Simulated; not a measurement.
# GeN2+ (quartet): correlated methods under varied settings

Aim: run GeN2+ (quartet) at one geometry under a spread of methods and options, and see what each costs and gives.

Computed with an electronic-structure code, Gaussian basis. Level: the settings change from run to run.

37 further runs of the same task are left out: 13 for a known fault of the program, 10 that didn't finish, 14 set aside as unsound or not needed.

### 1 The system

The geometry is a PBE0/def2-TZVP stationary point (not a proven minimum) of the parent state, kept for this charge and spin. No spin-orbit coupling is included. The filled d shell of Ge may be among the frozen orbitals whatever the setting's name suggests; the logs give the count.

3 atoms, charge 1, spin multiplicity 4.

Atoms are counted from 1 here; the program's logs count them from 0.

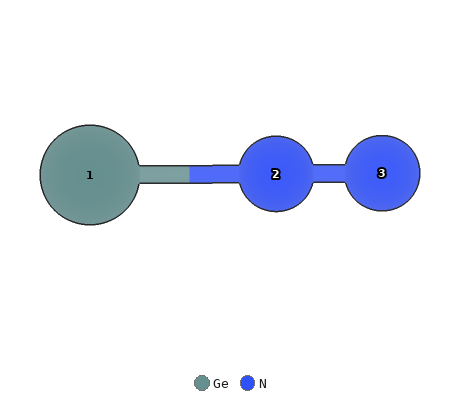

The geometry (germanium teal, nitrogen blue); atoms are numbered from 1 in the order of the file.

### 2 HF/6-31G

in.yaml reads:

```yaml
crystal:
  periodic: [false, false, false]
  atoms:
    - {symbol: Ge, position_ang: [0.000000, 0.000000, 1.679400]}
    - {symbol: N, position_ang: [0.000000, 0.000000, -0.281900]}
    - {symbol: N, position_ang: [0.000000, 0.000000, -1.397500]}
basis:
  gaussian: {orbitals: 6-31G}
total_charge: 1
magnetization: {spin_polarized: false, initial_magnetization: 3}
hamiltonian: {xc: hf}
output: {orbitals: {seedname: orbitals}}
```

Launch:

```
$ dft run in.yaml --threads 1 --pin off --events-out ev --progress --plain --max-ram 2393MiB
```

Log:

```text
Functional definition: HF
  name "HF"
  cite "Fock, Z. Phys. 61, 126 (1930) doi:10.1007/BF01340294"
  parent pbe
  exchange = exact_x
  correlation = 0
518 factors; integrals over basis functions are off by at most 5.1e-4 eV
mean field evaluation 1: about -59395.8575 eV, gradient 5.2e1 eV
mean field evaluation 2: about -59396.0880 eV, gradient 5.2e1 eV
mean field evaluation 4: about -59411.9682 eV, gradient 2.3e1 eV
mean field evaluation 8: about -59415.4539 eV, gradient 2.1e0 eV
mean field evaluation 16: about -59415.5460 eV, gradient 3.3e-5 eV
mean field evaluation 32: about -59408.0402 eV, gradient 2.5e1 eV
mean field evaluation 64: about -59411.1475 eV, gradient 3.7e0 eV
mean field evaluation 96: about -59413.5685 eV, gradient 1.0e1 eV
mean field evaluation 128: about -59414.3659 eV, gradient 8.4e0 eV
mean field -59415.54601589 eV, -2183.4810427804 hartree, gradient 3.3e-5 eV, S^2 3.750000; 2 other end points of the search recorded, 0 dependent functions left out
reference -59415.54601589 eV, -2183.4810427804 hartree; 24, 21 occupied and 23, 26 virtual orbitals, 518 factors
Total energy: -59415.54601589 eV, -2183.4810427804 hartree
```

Run time: 1.3 s. Hardware: 1 thread of Arm Neoverse V1, shared host.

### 3 NEVPT2(9,6)/cc-pVDZ

Edit in.yaml of step 2 so:

```diff
@@ -7,6 +7,5 @@
 basis:
-  gaussian: {orbitals: 6-31G}
+  gaussian: {orbitals: cc-pVDZ}
 total_charge: 1
 magnetization: {spin_polarized: false, initial_magnetization: 3}
-hamiltonian: {xc: hf}
-output: {orbitals: {seedname: orbitals}}
+correlation: {method: sc_nevpt2, electrons: outside_noble_gas, active_space: {window: {electrons: 9, orbitals: 6}}}
```

Launched as before.

Log:

```text
Functional definition: HF
  name "HF"
  cite "Fock, Z. Phys. 61, 126 (1930) doi:10.1007/BF01340294"
  parent pbe
  exchange = exact_x
  correlation = 0
605 factors; integrals over basis functions are off by at most 5.0e-4 eV
mean field evaluation 1: about -59405.3278 eV, gradient 5.4e1 eV
mean field evaluation 2: about -59405.5067 eV, gradient 5.4e1 eV
mean field evaluation 4: about -59422.0964 eV, gradient 2.2e1 eV
mean field evaluation 8: about -59425.5156 eV, gradient 1.7e0 eV
mean field evaluation 16: about -59425.5870 eV, gradient 5.2e-6 eV
mean field evaluation 32: about -59417.5377 eV, gradient 2.6e1 eV
mean field evaluation 64: about -59421.6996 eV, gradient 5.2e0 eV
mean field evaluation 96: about -59425.5870 eV, gradient 3.1e-5 eV
mean field -59425.58699425 eV, -2183.8500419292 hartree, gradient 5.1e-6 eV, S^2 3.750000; 3 other end points of the search recorded, 0 dependent functions left out
reference -59425.58699425 eV, -2183.8500419292 hartree; 24, 21 occupied and 31, 34 virtual orbitals, 605 factors
state -59425.58925232 eV, -2183.8501249118 hartree
state -59425.58925232 eV, -2183.8501249118 hartree; corrected -59433.83834875 eV, -2184.1532736139 hartree
WARN: 3 active orbitals are nearly empty or full. The corrections depend on them more than the energy does, and are more stable in an active space without them
Total energy: -59433.83834875 eV, -2184.1532736139 hartree
```

Wall time 2.9 s (1 thread of Arm Neoverse V1, shared host).

From the report: 8 determinants; active occupations 2.00, 2.00, 2.00, 1.00, 1.00, 1.00. The report marks this result as in doubt.

### 4 HF/6-31G*

in.yaml reads:

```yaml
crystal:
  periodic: [false, false, false]
  atoms:
    - {symbol: Ge, position_ang: [0.000000, 0.000000, 1.679400]}
    - {symbol: N, position_ang: [0.000000, 0.000000, -0.281900]}
    - {symbol: N, position_ang: [0.000000, 0.000000, -1.397500]}
basis:
  gaussian: {orbitals: "6-31G*"}
total_charge: 1
magnetization: {spin_polarized: false, initial_magnetization: 3}
hamiltonian: {xc: hf}
output: {orbitals: {seedname: orbitals}}
```

Launched as before.

Log:

```text
Functional definition: HF
  name "HF"
  cite "Fock, Z. Phys. 61, 126 (1930) doi:10.1007/BF01340294"
  parent pbe
  exchange = exact_x
  correlation = 0
584 factors; integrals over basis functions are off by at most 7.8e-4 eV
mean field evaluation 1: about -59398.0305 eV, gradient 5.6e1 eV
mean field evaluation 2: about -59398.1205 eV, gradient 5.5e1 eV
mean field evaluation 4: about -59415.0809 eV, gradient 2.2e1 eV
mean field evaluation 8: about -59418.3075 eV, gradient 1.7e0 eV
mean field evaluation 16: about -59418.3539 eV, gradient 8.6e-6 eV
mean field evaluation 32: about -59410.1804 eV, gradient 3.2e1 eV
mean field evaluation 64: about -59413.8064 eV, gradient 1.1e1 eV
mean field evaluation 96: about -59333.1907 eV, gradient 1.3e2 eV
mean field evaluation 128: about -59399.3829 eV, gradient 9.1e0 eV
mean field -59418.35385450 eV, -2183.5842289461 hartree, gradient 8.6e-6 eV, S^2 3.750000; 2 other end points of the search recorded, 0 dependent functions left out
reference -59418.35385450 eV, -2183.5842289461 hartree; 24, 21 occupied and 41, 44 virtual orbitals, 584 factors
Total energy: -59418.35385450 eV, -2183.5842289461 hartree
```

Run time: 2 s. Hardware: 1 thread of Arm Neoverse V1, shared host.

### 5 NEVPT2(5,4)/cc-pVDZ

Edit in.yaml of step 4 so:

```diff
@@ -7,6 +7,5 @@
 basis:
-  gaussian: {orbitals: "6-31G*"}
+  gaussian: {orbitals: cc-pVDZ}
 total_charge: 1
 magnetization: {spin_polarized: false, initial_magnetization: 3}
-hamiltonian: {xc: hf}
-output: {orbitals: {seedname: orbitals}}
+correlation: {method: sc_nevpt2, electrons: outside_noble_gas, active_space: {window: {electrons: 5, orbitals: 4}}}
```

The command is unchanged.

Log:

```text
Functional definition: HF
  name "HF"
  cite "Fock, Z. Phys. 61, 126 (1930) doi:10.1007/BF01340294"
  parent pbe
  exchange = exact_x
  correlation = 0
605 factors; integrals over basis functions are off by at most 5.0e-4 eV
mean field evaluation 1: about -59405.3278 eV, gradient 5.4e1 eV
mean field evaluation 2: about -59405.5067 eV, gradient 5.4e1 eV
mean field evaluation 4: about -59422.0964 eV, gradient 2.2e1 eV
mean field evaluation 8: about -59425.5156 eV, gradient 1.7e0 eV
mean field evaluation 16: about -59425.5870 eV, gradient 5.2e-6 eV
mean field evaluation 32: about -59417.5377 eV, gradient 2.6e1 eV
mean field evaluation 64: about -59421.6996 eV, gradient 5.2e0 eV
mean field evaluation 96: about -59425.5870 eV, gradient 3.1e-5 eV
mean field -59425.58699425 eV, -2183.8500419292 hartree, gradient 5.1e-6 eV, S^2 3.750000; 3 other end points of the search recorded, 0 dependent functions left out
reference -59425.58699425 eV, -2183.8500419292 hartree; 24, 21 occupied and 31, 34 virtual orbitals, 605 factors
state -59425.58699425 eV, -2183.8500419292 hartree
state -59425.58699425 eV, -2183.8500419292 hartree; corrected -59434.54585214 eV, -2184.1792738839 hartree
WARN: 1 active orbitals are nearly empty or full. The corrections depend on them more than the energy does, and are more stable in an active space without them
Total energy: -59434.54585214 eV, -2184.1792738839 hartree
```

Wall time 3.5 s (1 thread of Arm Neoverse V1, shared host).

From the report: 2 determinants; active occupations 2.00, 1.00, 1.00, 1.00. The report marks this result as in doubt.

### 6 CASSCF(5,6)/6-31G

in.yaml reads:

```yaml
crystal:
  periodic: [false, false, false]
  atoms:
    - {symbol: Ge, position_ang: [0.000000, 0.000000, 1.679400]}
    - {symbol: N, position_ang: [0.000000, 0.000000, -0.281900]}
    - {symbol: N, position_ang: [0.000000, 0.000000, -1.397500]}
basis:
  gaussian: {orbitals: 6-31G}
total_charge: 1
magnetization: {spin_polarized: false, initial_magnetization: 3}
correlation: {active_space: {window: {electrons: 5, orbitals: 6}, states: [{multiplicity: 4, weights: [0.5, 1, 1]}], root: 1}}
accuracy: high
scf: {lower_state_search: off}
```

Launched as before.

Log:

```text
Functional definition: HF
  name "HF"
  cite "Fock, Z. Phys. 61, 126 (1930) doi:10.1007/BF01340294"
  parent pbe
  exchange = exact_x
  correlation = 0
these checks for a lower state are left out or cut short: stability, starts, cluster_reference, orbital_swaps, neighbouring_geometries, increment
849 factors; integrals over basis functions are off by at most 5.6e-9 eV
mean field evaluation 1: about -59395.7471 eV, gradient 5.2e1 eV
mean field evaluation 2: about -59396.1855 eV, gradient 5.1e1 eV
mean field evaluation 4: about -59411.8869 eV, gradient 2.3e1 eV
mean field evaluation 8: about -59415.4066 eV, gradient 2.1e0 eV
mean field evaluation 16: about -59415.5464 eV, gradient 1.4e-8 eV
mean field -59415.54638088 eV, -2183.4810561936 hartree, gradient 8.9e-9 eV, S^2 3.750000; 0 other end points of the search recorded, 0 dependent functions left out
reference -59415.54638088 eV, -2183.4810561936 hartree; 24, 21 occupied and 23, 26 virtual orbitals, 849 factors
state -59416.39403523 eV, -2183.5122069164 hartree
state -59413.04129700 eV, -2183.3889960589 hartree
state -59412.30908799 eV, -2183.3620878740 hartree
Total energy: -59413.04129700 eV, -2183.3889960589 hartree
Checks for a lower state left out: stability, starts, cluster_reference, orbital_swaps, neighbouring_geometries, increment
```

Wall time 1.6 s (1 thread of Arm Neoverse V1, shared host).

From the report: 90 determinants; active occupations (of the averaged states) 1.76, 1.18, 0.87, 0.59, 0.56, 0.04.

### 7 CCSD on ROHF/6-31G

Edit in.yaml of step 6 so:

```diff
@@ -10,4 +10,3 @@
 magnetization: {spin_polarized: false, initial_magnetization: 3}
-correlation: {active_space: {window: {electrons: 5, orbitals: 6}, states: [{multiplicity: 4, weights: [0.5, 1, 1]}], root: 1}}
+correlation: {method: ccsd, electrons: outside_noble_gas, diis_vectors: 2}
 accuracy: high
-scf: {lower_state_search: off}
```

Same command.

Log:

```text
Functional definition: HF
  name "HF"
  cite "Fock, Z. Phys. 61, 126 (1930) doi:10.1007/BF01340294"
  parent pbe
  exchange = exact_x
  correlation = 0
849 factors; integrals over basis functions are off by at most 5.6e-9 eV
mean field evaluation 1: about -59395.7471 eV, gradient 5.2e1 eV
mean field evaluation 2: about -59396.1855 eV, gradient 5.1e1 eV
mean field evaluation 4: about -59411.8869 eV, gradient 2.3e1 eV
mean field evaluation 8: about -59415.4066 eV, gradient 2.1e0 eV
mean field evaluation 16: about -59415.5464 eV, gradient 1.4e-8 eV
mean field evaluation 32: about -59415.1801 eV, gradient 5.6e-1 eV
mean field evaluation 64: about -59408.0465 eV, gradient 1.4e1 eV
mean field evaluation 96: about -59410.9860 eV, gradient 8.2e0 eV
mean field evaluation 128: about -59412.2138 eV, gradient 7.3e-1 eV
mean field evaluation 160: about -59411.6327 eV, gradient 6.2e-4 eV
mean field evaluation 192: about -59412.5474 eV, gradient 8.9e-1 eV
mean field evaluation 224: about -59410.7683 eV, gradient 1.2e-1 eV
mean field evaluation 256: about -59411.9997 eV, gradient 8.6e-2 eV
mean field evaluation 288: about -59407.0412 eV, gradient 2.5e1 eV
mean field evaluation 320: about -59415.5464 eV, gradient 7.3e-2 eV
mean field evaluation 352: about -59410.7746 eV, gradient 1.6e-3 eV
mean field evaluation 384: about -59411.6451 eV, gradient 1.6e0 eV
mean field evaluation 416: about -59411.6019 eV, gradient 6.4e-1 eV
mean field evaluation 448: about -59408.9407 eV, gradient 5.7e-1 eV
mean field evaluation 480: about -59410.7321 eV, gradient 1.1e1 eV
mean field evaluation 512: about -59412.1038 eV, gradient 3.9e0 eV
mean field -59415.54638088 eV, -2183.4810561935 hartree, gradient 8.9e-9 eV, S^2 3.750000; 5 other end points of the search recorded, 0 dependent functions left out
mean field evaluation 544: about -59415.7002 eV, gradient 2.6e-4 eV
mean field evaluation 576: about -59407.0868 eV, gradient 1.2e1 eV
mean field evaluation 608: about -59408.0080 eV, gradient 6.2e-1 eV
determinant -59415.54638088 eV, -2183.4810561935 hartree, with singles and doubles -59422.28254525 eV, -2183.7286056680 hartree
determinant -59412.55764918 eV, -2183.3712223294 hartree, with singles and doubles -59418.31996091 eV, -2183.5829833797 hartree
determinant -59412.28602693 eV, -2183.3612403957 hartree, with singles and doubles -59419.30284694 eV, -2183.6191037749 hartree
16 core orbitals not correlated: weight in the atoms' cores, before any rotation towards them, 0.995 or more for the frozen orbitals, at most 0.002 for the correlated occupied ones
reference -59415.54638088 eV, -2183.4810561935 hartree; 8, 5 occupied and 23, 26 virtual orbitals, 849 factors
second order -6.92542658 eV of doubles, -0.01132904 eV of singles
cycle   1  -6.73441476 eV  change   -5.1e-2 eV  update   1.2e-2
cycle   2  -6.74031179 eV  change   -5.9e-3 eV  update   3.9e-3
cycle   3  -6.74120140 eV  change   -8.9e-4 eV  update   2.2e-3
cycle   4  -6.74266696 eV  change   -1.5e-3 eV  update   1.4e-3
cycle   5  -6.74360863 eV  change   -9.4e-4 eV  update   8.7e-4
cycle   6  -6.74436650 eV  change   -7.6e-4 eV  update   4.2e-4
cycle   7  -6.74442884 eV  change   -6.2e-5 eV  update   1.9e-4
cycle   8  -6.74460564 eV  change   -1.8e-4 eV  update   1.1e-4
cycle   9  -6.74460708 eV  change   -1.4e-6 eV  update   5.4e-5
cycle  10  -6.74458069 eV  change    2.6e-5 eV  update   3.4e-5
cycle  11  -6.74456269 eV  change    1.8e-5 eV  update   1.8e-5
cycle  12  -6.74455445 eV  change    8.2e-6 eV  update   8.9e-6
cycle  13  -6.74454504 eV  change    9.4e-6 eV  update   6.6e-6
cycle  14  -6.74453848 eV  change    6.6e-6 eV  update   4.1e-6
cycle  15  -6.74453731 eV  change    1.2e-6 eV  update   2.5e-6
cycle  16  -6.74453670 eV  change    6.0e-7 eV  update   1.5e-6
cycle  17  -6.74453683 eV  change   -1.3e-7 eV  update   7.3e-7
cycle  18  -6.74453703 eV  change   -2.0e-7 eV  update   4.0e-7
cycle  19  -6.74453747 eV  change   -4.4e-7 eV  update   2.7e-7
cycle  20  -6.74453740 eV  change    6.9e-8 eV  update   1.6e-7
cycle  21  -6.74453751 eV  change   -1.1e-7 eV  update   1.2e-7
cycle  22  -6.74453769 eV  change   -1.7e-7 eV  update   9.2e-8
cycle  23  -6.74453763 eV  change    5.7e-8 eV  update   6.0e-8
cycle  24  -6.74453766 eV  change   -2.8e-8 eV  update   4.1e-8
cycle  25  -6.74453790 eV  change   -2.4e-7 eV  update   1.1e-7
cycle  26  -6.74453788 eV  change    2.6e-8 eV  update   4.1e-8
cycle  27  -6.74453792 eV  change   -4.1e-8 eV  update   1.7e-8
cycle  28  -6.74453791 eV  change    9.4e-9 eV  update   8.4e-9
cycle  29  -6.74453792 eV  change   -1.1e-8 eV  update   5.2e-9
cycle  30  -6.74453792 eV  change    1.5e-9 eV  update   2.9e-9
cycle  31  -6.74453792 eV  change   -2.9e-9 eV  update   1.5e-9
cycle  32  -6.74453792 eV  change   8.4e-10 eV  update  6.5e-10
Total energy: -59422.29091880 eV, -2183.7289133905 hartree
```

Wall time 8.5 s (1 thread of Arm Neoverse V1, shared host).

From the report: correlation -6.7445 eV; T1 0.023; largest double amplitude 0.08.

### 8 All runs side by side

 † marks a result that the program doubts.

```
                                           level         correlated  functions  energy (eV)   time
                                        HF/6-31G                            47  -59415.5460  1.3 s
                           NEVPT2(9,6)/cc-pVDZ †  outside noble gas         55  -59433.8383  2.9 s
                                       HF/6-31G*                            65  -59418.3539    2 s
                           NEVPT2(5,4)/cc-pVDZ †  outside noble gas         55  -59434.5459  3.5 s
CASSCF(5,6)/6-31G (excited root 1 of an average)                            47  -59413.0413  1.6 s
                              CCSD on ROHF/6-31G  outside noble gas         47  -59422.2909  8.5 s
```

### 9 Outcome

| quantity | value |
| --- | --- |
| runs | 6 |
| quickest | HF/6-31G, 1.3 s |
| slowest | CCSD on ROHF/6-31G, 8.5 s |

What this shows: Total energies in different bases, with other cores or another treatment of relativity can't be set against each other. CCSD on ROHF/6-31G took 7 times as long as HF/6-31G; the jobs differ in more than the method.
